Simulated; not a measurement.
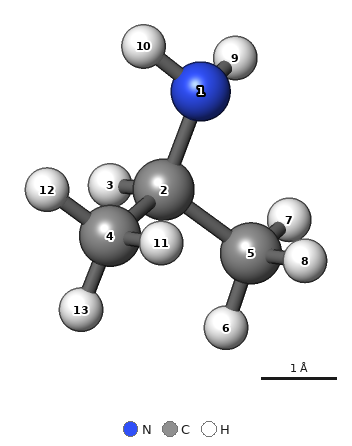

The structure as given in the input (ball-and-stick view, seen at a tilt; atoms are numbered from 1 in the order of the input).

C$_{3}$H$_{9}$N: nudged elastic band

System: C$_{3}$H$_{9}$N.
Method: RKS PBE0-D4/def2-SVP.

Figures and captions count atoms from 1; the log counts them from 0 in places.

### Log
```
Functional definition: PBE0
  name "PBE0"
  cite "Adamo & Barone, J. Chem. Phys. 110, 6158 (1999) doi:10.1063/1.478522"
  cite "Perdew, Burke & Ernzerhof, Phys. Rev. Lett. 77, 3865 (1996) doi:10.1103/PhysRevLett.77.3865"
  parent pbe
  parameter a = 0.25
  parameter kappa = 0.804
  parameter beta = 0.06672455060314922
  exchange = (1 - a)*pbe_x(kappa = kappa, mu = beta*pi^2/3) + a*exact_x
  correlation = pbe_c(beta = beta)
1156 factors; integrals over basis functions are off by at most 3.4e-4 eV
mean field evaluation 1: about -4730.4332 eV, gradient 6.0e1 eV
mean field evaluation 2: about -4727.1704 eV, gradient 7.0e1 eV
mean field evaluation 4: about -4738.7867 eV, gradient 2.1e0 eV
mean field evaluation 8: about -4738.8241 eV, gradient 1.2e-1 eV
mean field -4738.82408392 eV, -174.1485729936 hartree, gradient 6.1e-5 eV, S^2 0.000000; 0 other end points of the search recorded, 0 dependent functions left out
the calculation of the forces begins
reference -4738.82410838 eV, -174.1485738925 hartree; 17, 17 occupied and 84, 84 virtual orbitals, 1156 factors
1150 factors; integrals over basis functions are off by at most 1.2e-3 eV
mean field evaluation 16: about -4726.2506 eV, gradient 7.1e1 eV
mean field -4737.87703527 eV, -174.1137695978 hartree, gradient 6.3e-5 eV, S^2 0.000000; 0 other end points of the search recorded, 0 dependent functions left out
[... from here on the field's lines of each further geometry are left out, up to the last ...]
WARN: NEB end point (image 0): max|allowed force component| = 3.291e-1 eV/Å (the criterion of neb.relax_end_points is 1.000e-2). That is over neb.f_tol: it is no minimum, so the barrier can be far off. Relax it first
WARN: NEB end point (image 6): max|allowed force component| = 3.794e-1 eV/Å (the criterion of neb.relax_end_points is 1.000e-2). That is over neb.f_tol: it is no minimum, so the barrier can be far off. Relax it first
NEB iter   1: max|band force component| = 4.761e0 eV/Å  barrier→ = 5.8126 eV  barrier← = 4.8395 eV  Δτ_max = 0.2000 Å  (183 SCF iters)
NEB iter   2: max|band force component| = 3.906e0 eV/Å  barrier→ = 4.6684 eV  barrier← = 3.6953 eV  Δτ_max = 0.2000 Å  (142 SCF iters)
NEB iter   3: max|band force component| = 3.777e0 eV/Å  barrier→ = 3.6805 eV  barrier← = 2.7074 eV  Δτ_max = 0.0994 Å  (143 SCF iters)
NEB iter   4: max|band force component| = 1.968e0 eV/Å  barrier→ = 3.3088 eV  barrier← = 2.3357 eV  Δτ_max = 0.1005 Å  (141 SCF iters)
NEB iter   5: max|band force component| = 2.509e0 eV/Å  barrier→ = 3.0545 eV  barrier← = 2.0814 eV  Δτ_max = 0.0502 Å  (139 SCF iters)
NEB iter   6: max|band force component| = 1.282e0 eV/Å  barrier→ = 2.8343 eV  barrier← = 1.8612 eV  Δτ_max = 0.1001 Å  (137 SCF iters)
NEB iter   7: max|band force component| = 5.664e-1 eV/Å  barrier→ = 2.5271 eV  barrier← = 1.5540 eV  Δτ_max = 0.1975 Å  (139 SCF iters)
NEB iter   8: max|band force component| = 7.537e-1 eV/Å  barrier→ = 2.2077 eV  barrier← = 1.2347 eV  Δτ_max = 0.1001 Å  (134 SCF iters)
NEB iter   9: max|band force component| = 5.234e-1 eV/Å  barrier→ = 2.2533 eV  barrier← = 1.2802 eV  Δτ_max = 0.1000 Å  (138 SCF iters)
NEB iter  10: max|band force component| = 6.513e-1 eV/Å  barrier→ = 2.2439 eV  barrier← = 1.2708 eV  Δτ_max = 0.0500 Å  (133 SCF iters)
NEB iter  11: max|band force component| = 9.194e-1 eV/Å  barrier→ = 2.1810 eV  barrier← = 1.2079 eV  Δτ_max = 0.0500 Å  (135 SCF iters)
NEB iter  12: max|band force component| = 1.202e0 eV/Å  barrier→ = 2.0821 eV  barrier← = 1.1090 eV  Δτ_max = 0.0835 Å  (135 SCF iters)
NEB iter  13: max|band force component| = 1.250e0 eV/Å  barrier→ = 1.9332 eV  barrier← = 0.9601 eV  Δτ_max = 0.2000 Å  (131 SCF iters)
NEB iter  14: max|band force component| = 5.884e-1 eV/Å  barrier→ = 1.9565 eV  barrier← = 0.9834 eV  Δτ_max = 0.0988 Å  (138 SCF iters)
NEB iter  15: max|band force component| = 1.185e0 eV/Å  barrier→ = 1.7569 eV  barrier← = 0.7838 eV  CI = image 3  Δτ_max = 0.1886 Å  (134 SCF iters)
NEB iter  16: max|band force component| = 1.887e0 eV/Å  barrier→ = 2.3596 eV  barrier← = 1.3866 eV  CI = image 3  Δτ_max = 0.1975 Å  (138 SCF iters)
NEB iter  17: max|band force component| = 1.676e0 eV/Å  barrier→ = 2.8480 eV  barrier← = 1.8750 eV  CI = image 3  Δτ_max = 0.1940 Å  (136 SCF iters)
NEB iter  18: max|band force component| = 2.620e0 eV/Å  barrier→ = 2.9226 eV  barrier← = 1.9495 eV  CI = image 3  Δτ_max = 0.1823 Å  (139 SCF iters)
NEB iter  19: max|band force component| = 2.570e0 eV/Å  barrier→ = 3.0153 eV  barrier← = 2.0422 eV  CI = image 3  Δτ_max = 0.1950 Å  (134 SCF iters)
NEB iter  20: max|band force component| = 1.230e0 eV/Å  barrier→ = 3.4923 eV  barrier← = 2.5192 eV  CI = image 3  Δτ_max = 0.1984 Å  (142 SCF iters)
NEB iter  21: max|band force component| = 1.424e0 eV/Å  barrier→ = 3.3138 eV  barrier← = 2.3407 eV  CI = image 3  Δτ_max = 0.0500 Å  (139 SCF iters)
NEB iter  22: max|band force component| = 6.009e-1 eV/Å  barrier→ = 3.2708 eV  barrier← = 2.2977 eV  CI = image 3  Δτ_max = 0.0870 Å  (142 SCF iters)
NEB iter  23: max|band force component| = 7.367e-1 eV/Å  barrier→ = 3.2385 eV  barrier← = 2.2654 eV  CI = image 3  Δτ_max = 0.0431 Å  (135 SCF iters)
NEB iter  24: max|band force component| = 5.234e-1 eV/Å  barrier→ = 3.1970 eV  barrier← = 2.2239 eV  CI = image 3  Δτ_max = 0.0693 Å  (132 SCF iters)
NEB iter  25: max|band force component| = 3.141e-1 eV/Å  barrier→ = 3.1598 eV  barrier← = 2.1867 eV  CI = image 3  Δτ_max = 0.0672 Å  (133 SCF iters)
NEB iter  26: max|band force component| = 2.612e-1 eV/Å  barrier→ = 3.1399 eV  barrier← = 2.1668 eV  CI = image 3  Δτ_max = 0.0332 Å  (131 SCF iters)
NEB iter  27: max|band force component| = 1.795e-1 eV/Å  barrier→ = 3.1357 eV  barrier← = 2.1626 eV  CI = image 3  Δτ_max = 0.0136 Å  (116 SCF iters)
the calculation of the forces begins
reference -4735.70710314 eV, -174.0340260627 hartree; 17, 17 occupied and 84, 84 virtual orbitals, 1157 factors
these checks for a lower state are left out or cut short: stability, starts, cluster_reference, orbital_swaps, neighbouring_geometries, increment
1157 factors; integrals over basis functions are off by at most 9.3e-4 eV
mean field -4735.71891014 eV, -174.0344599622 hartree, gradient 2.0e-6 eV, S^2 0.000000; 0 other end points of the search recorded, 0 dependent functions left out
the calculation of the forces begins
reference -4735.71893524 eV, -174.0344608845 hartree; 17, 17 occupied and 84, 84 virtual orbitals, 1157 factors
NEB iter  28: max|band force component| = 4.701e-2 eV/Å  barrier→ = 3.1350 eV  barrier← = 2.1619 eV  CI = image 3  CI's point: of a kind that is not told: the force calls were inconclusive, a negative curvature could not be distinguished from the path's own, the only one lies far off the path, or fixed occupations may fill a level only in part  Δτ_max = 0.0000 Å  (1019 SCF iters)
```

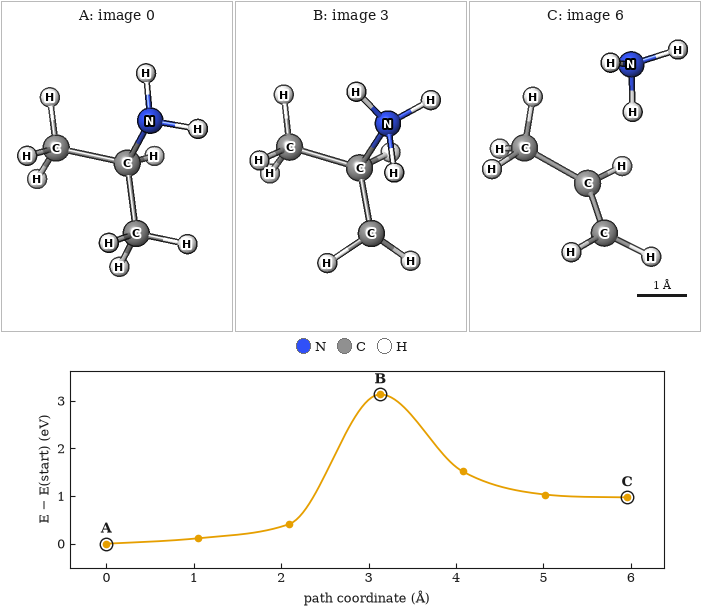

Images of the last band (counted from 0; ball-and-stick, seen at a tilt) above the energy along the path; the line is a cubic interpolation that uses the forces. The highest image is number 3, 3.135 eV above the start and 2.162 eV above the end (the climbing image); the end lies 0.973 eV above the start. The path is 5.96 Å long. The band converged in 28 iterations. The end points carry forces over 0.1 eV/Å, so they aren't fully relaxed minima and the barriers are approximate.

```
Total energy: -4735.86049676 eV, -174.0396631744 hartree
Atom 0 at    -1.337058     0.286043     0.467478 Å, force    -0.051093     0.014069    -0.016354 eV/Å
Atom 1 at     0.024937     0.126334    -0.429314 Å, force     0.011462    -0.027755    -0.026166 eV/Å
Atom 2 at    -0.361989     0.231667    -1.458344 Å, force    -0.009903    -0.006711     0.003835 eV/Å
Atom 3 at     0.547273    -1.275795    -0.189846 Å, force     0.006490    -0.004062     0.002452 eV/Å
Atom 4 at     0.815873     1.250900     0.085167 Å, force     0.001335     0.025528     0.031083 eV/Å
Atom 5 at     1.763124     0.964894     0.562541 Å, force     0.011004    -0.001490    -0.003911 eV/Å
Atom 6 at     0.936343     2.096753    -0.603516 Å, force     0.004547     0.003428    -0.007550 eV/Å
Atom 7 at    -0.740113     1.102804     0.942314 Å, force     0.001387    -0.012683     0.001943 eV/Å
Atom 8 at    -2.157821     0.617956    -0.050362 Å, force     0.011054     0.013758    -0.001490 eV/Å
Atom 9 at    -1.611184    -0.505633     1.062022 Å, force     0.014188    -0.011158     0.018928 eV/Å
Atom 10 at     0.882708    -1.386879     0.854265 Å, force    -0.001228     0.003086    -0.000926 eV/Å
Atom 11 at    -0.187051    -2.067732    -0.411256 Å, force    -0.000323     0.005035    -0.000975 eV/Å
Atom 12 at     1.424857    -1.441310    -0.831048 Å, force     0.001080    -0.001046    -0.000870 eV/Å
Dipole moment:    -0.776441    -0.533748    -0.034785 e Å
```

### The last band as extended XYZ (Å, eV, eV/Å)
```
13
Properties=species:S:1:pos:R:3:forces:R:3 image=0 energy=-4738.99545
N    -1.4650    0.2136    0.2465    0.3291  -0.0457   0.1831
C    -0.1407    0.0169   -0.3317   -0.2586   0.0396   0.3191
H    -0.1654    0.0099   -1.4351    0.0407  -0.0084  -0.3072
C     0.4011   -1.3233    0.1292   -0.0436   0.1801  -0.1013
C     0.7590    1.1578    0.1055   -0.0911  -0.1622  -0.0969
H     1.7634    1.0445   -0.3088    0.2663  -0.0069  -0.1029
H     0.3658    2.1216   -0.2308   -0.0914   0.2528  -0.0816
H     0.8296    1.1835    1.1960    0.0084   0.0141   0.2771
H    -1.8622    1.0922   -0.0642   -0.1094   0.1750  -0.0956
H    -2.0965   -0.5201   -0.0520   -0.1542  -0.1388  -0.0926
H     0.4658   -1.3472    1.2200    0.0053  -0.0101   0.2799
H    -0.2500   -2.1427   -0.1888   -0.1603  -0.2186  -0.0779
H     1.3949   -1.5068   -0.2857    0.2587  -0.0709  -0.1031
13
Properties=species:S:1:pos:R:3:forces:R:3 image=1 energy=-4738.88211
N    -1.4415    0.1763    0.3974   -0.0077  -0.0158   0.0010
C    -0.1720    0.0595   -0.3111   -0.0037  -0.0062   0.0074
H    -0.2984    0.1199   -1.4144    0.0063  -0.0168   0.0041
C     0.4331   -1.3045   -0.0171    0.0015  -0.0007   0.0213
C     0.7545    1.2008    0.1243   -0.0039  -0.0026  -0.0039
H     1.8093    0.8887    0.1539    0.0167   0.0095  -0.0861
H     0.6887    2.0762   -0.5395   -0.0683   0.0223   0.0147
H     0.4627    1.5170    1.1365    0.0667  -0.0241   0.0411
H    -2.0122    0.9206    0.0018    0.0278   0.0510   0.0355
H    -1.9832   -0.6792    0.3014   -0.0455  -0.0208  -0.1057
H     0.6496   -1.4142    1.0571   -0.0113   0.0047   0.0251
H    -0.2583   -2.1119   -0.3105    0.0120  -0.0068   0.0143
H     1.3675   -1.4493   -0.5797    0.0095   0.0064   0.0312
13
Properties=species:S:1:pos:R:3:forces:R:3 image=2 energy=-4738.58555
N    -1.4172    0.2120    0.4032   -0.1043  -0.1265  -0.0514
C    -0.1601    0.0862   -0.3443   -0.1831  -0.0257   0.0765
H    -0.3560    0.2021   -1.4275   -0.0093  -0.0145   0.0341
C     0.4656   -1.2870   -0.1379   -0.0249   0.0092   0.0215
C     0.7402    1.2349    0.1434   -0.1119   0.0086   0.0815
H     1.7029    0.9000    0.5655   -0.0848  -0.0022   0.0039
H     0.9534    2.0018   -0.6182   -0.0725  -0.0339   0.0222
H     0.0822    1.6395    0.9326    0.7255   0.4463   0.0142
H    -2.1830    0.5794   -0.1495   -0.0374  -0.1172  -0.0564
H    -1.7121   -0.6355    0.8723   -0.0644  -0.1900  -0.1692
H     0.7742   -1.4182    0.9127   -0.0397  -0.0147   0.0193
H    -0.2506   -2.0857   -0.3886    0.0155  -0.0162  -0.0176
H     1.3604   -1.4297   -0.7636   -0.0087   0.0768   0.0213
13
Properties=species:S:1:pos:R:3:forces:R:3 image=3 energy=-4735.86047
N    -1.3371    0.2860    0.4675   -0.0511   0.0141  -0.0164
C     0.0249    0.1263   -0.4293    0.0115  -0.0278  -0.0262
H    -0.3620    0.2317   -1.4583   -0.0099  -0.0067   0.0038
C     0.5473   -1.2758   -0.1898    0.0065  -0.0041   0.0025
C     0.8159    1.2509    0.0852    0.0013   0.0255   0.0311
H     1.7631    0.9649    0.5625    0.0110  -0.0015  -0.0039
H     0.9363    2.0968   -0.6035    0.0045   0.0034  -0.0076
H    -0.7401    1.1028    0.9423    0.0014  -0.0127   0.0019
H    -2.1578    0.6180   -0.0504    0.0111   0.0138  -0.0015
H    -1.6112   -0.5056    1.0620    0.0142  -0.0112   0.0189
H     0.8827   -1.3869    0.8543   -0.0012   0.0031  -0.0009
H    -0.1871   -2.0677   -0.4113   -0.0003   0.0050  -0.0010
H     1.4249   -1.4413   -0.8310    0.0011  -0.0010  -0.0009
13
Properties=species:S:1:pos:R:3:forces:R:3 image=4 energy=-4737.47709
N    -1.6158    0.1818    0.5779   -0.3321  -0.0683   0.1189
C     0.4270    0.1656   -0.6579    0.4731   0.0218  -0.2736
H    -0.2579    0.3196   -1.4975    0.1160   0.0496  -0.0517
C     0.6904   -1.2588   -0.2866    0.1376  -0.0010  -0.0661
C     1.0589    1.2129   -0.1162    0.3208  -0.0535  -0.3094
H     1.7727    1.0670    0.6983    0.0406   0.0964   0.1058
H     0.9047    2.2247   -0.4936    0.0203   0.1035   0.0305
H    -1.0299    0.8956    1.0061   -0.3033  -0.1878   0.0462
H    -2.4127    0.6108    0.1245   -0.2860   0.0444   0.2044
H    -1.8915   -0.5251    1.2461   -0.3309   0.0729   0.2626
H     0.9497   -1.3682    0.7785    0.0492   0.0347  -0.0410
H    -0.1513   -1.9325   -0.5030   -0.0153   0.1441  -0.0190
H     1.5557   -1.5935   -0.8766    0.1101  -0.2569  -0.0076
13
Properties=species:S:1:pos:R:3:forces:R:3 image=5 energy=-4737.96261
N    -1.9501   -0.0080    0.5996   -0.0769  -0.0314  -0.0004
C     0.6480    0.2211   -0.7323    0.0567   0.0043  -0.0281
H     0.0148    0.4129   -1.6074    0.0566   0.0083  -0.0243
C     0.8359   -1.2155   -0.3739    0.0300   0.0037  -0.0069
C     1.1689    1.2630   -0.0801    0.0267   0.0090  -0.0001
H     1.7950    1.1249    0.8080    0.0092   0.0131   0.0116
H     0.9871    2.2902   -0.4078    0.0326   0.0072  -0.0078
H    -1.1877    0.6088    0.8799   -0.0321  -0.0532  -0.0320
H    -2.7240    0.6002    0.3397   -0.0690   0.0073   0.0528
H    -2.2404   -0.5124    1.4345   -0.0790   0.0257   0.0566
H     1.2064   -1.3359    0.6555    0.0554   0.0125  -0.0191
H    -0.1169   -1.7573   -0.4630   -0.0023   0.0341   0.0281
H     1.5629   -1.6921   -1.0527   -0.0080  -0.0406  -0.0303
13
Properties=species:S:1:pos:R:3:forces:R:3 image=6 energy=-4738.02236
N    -2.2537   -0.2063    0.6589    0.0825  -0.3765  -0.2512
C     0.8342    0.2732   -0.7796   -0.0255  -0.3795   0.0068
H     0.4002    0.4415   -1.7637   -0.1303   0.0517  -0.2984
C     0.9968   -1.1493   -0.3718   -0.0142   0.1638  -0.0852
C     1.1594    1.3260   -0.0400    0.0370   0.1724   0.0926
H     1.5968    1.2100    0.9475    0.1370  -0.0301   0.3060
H     1.0098    2.3388   -0.3961   -0.0456   0.3268  -0.1113
H    -1.4412    0.3865    0.5256    0.1509   0.1811   0.0199
H    -3.0652    0.3334    0.3842   -0.1762   0.1593  -0.0273
H    -2.3364   -0.3798    1.6532   -0.0194   0.0220   0.2404
H     1.4657   -1.2323    0.6109    0.1211  -0.0421   0.2566
H     0.0225   -1.6463   -0.3346   -0.2734  -0.0958   0.0320
H     1.6109   -1.6954   -1.0945    0.1561  -0.1533  -0.1808
```

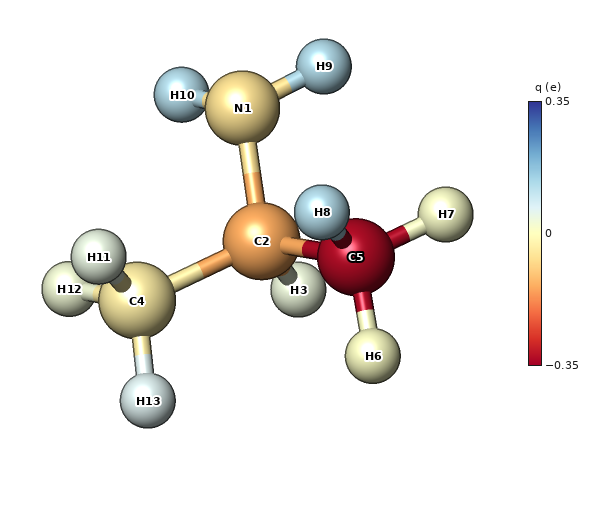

Mulliken charges, as the colour of each atom (ball-and-stick view, seen at a tilt; atoms are numbered from 1 in the order of the input; Mulliken charges depend strongly on the basis). By element: N −0.06, C −0.33 to −0.04 and H +0.01 to +0.13 e.

This output came from the following input.

### Input file
```yaml
crystal:
  periodic: [false, false, false]
  atoms:
    - {symbol: N, position_ang: [-1.465026, 0.213624, 0.246452]}
    - {symbol: C, position_ang: [-0.140677, 0.016943, -0.331663]}
    - {symbol: H, position_ang: [-0.165396, 0.009937, -1.435088]}
    - {symbol: C, position_ang: [0.401103, -1.323323, 0.129184]}
    - {symbol: C, position_ang: [0.758991, 1.157817, 0.105519]}
    - {symbol: H, position_ang: [1.763439, 1.044477, -0.308815]}
    - {symbol: H, position_ang: [0.365838, 2.121597, -0.230763]}
    - {symbol: H, position_ang: [0.829627, 1.183539, 1.195998]}
    - {symbol: H, position_ang: [-1.862165, 1.092242, -0.064244]}
    - {symbol: H, position_ang: [-2.096512, -0.520098, -0.052037]}
    - {symbol: H, position_ang: [0.465809, -1.347210, 1.219996]}
    - {symbol: H, position_ang: [-0.250004, -2.142716, -0.188785]}
    - {symbol: H, position_ang: [1.394872, -1.506828, -0.285654]}
basis:
  gaussian: {orbitals: def2-SVP}
hamiltonian: {xc: pbe0, dispersion: d4}
neb:
  images: 5
  climbing: true
  max_iterations: 40
  initial_path: idpp
  final_atoms:
    - {symbol: N, position_ang: [-2.245752, 0.276772, 0.660155]}
    - {symbol: C, position_ang: [0.857662, 0.018422, -0.801455]}
    - {symbol: H, position_ang: [0.445254, 0.127135, -1.803146]}
    - {symbol: C, position_ang: [0.777625, -1.343719, -0.206199]}
    - {symbol: C, position_ang: [1.370572, 1.087736, -0.205971]}
    - {symbol: H, position_ang: [1.795344, 1.029969, 0.792057]}
    - {symbol: H, position_ang: [1.393304, 2.054722, -0.695258]}
    - {symbol: H, position_ang: [-1.344936, 0.696795, 0.456362]}
    - {symbol: H, position_ang: [-2.955583, 0.907569, 0.308677]}
    - {symbol: H, position_ang: [-2.342989, 0.253947, 1.667865]}
    - {symbol: H, position_ang: [1.239134, -1.375368, 0.782910]}
    - {symbol: H, position_ang: [-0.267373, -1.654935, -0.111849]}
    - {symbol: H, position_ang: [1.277637, -2.079045, -0.844046]}
```

Command:
```bash
dft run in.yaml --threads 4 --pin off --events-out ev --progress --plain --max-ram 9574MiB
```

### Results in brief

| quantity | value |
| --- | --- |
| outcome | converged |
| barrier, forward | 3.135 eV |
| barrier, backward | 2.162 eV |
| dipole moment (one image of the band) | 4.53 D |
| hardware | 4 threads of AMD EPYC, 31 GiB of memory available, shared host |
| wall time | 86 s (CPU time 5.1 min) |
| peak memory | 0.5 GiB |
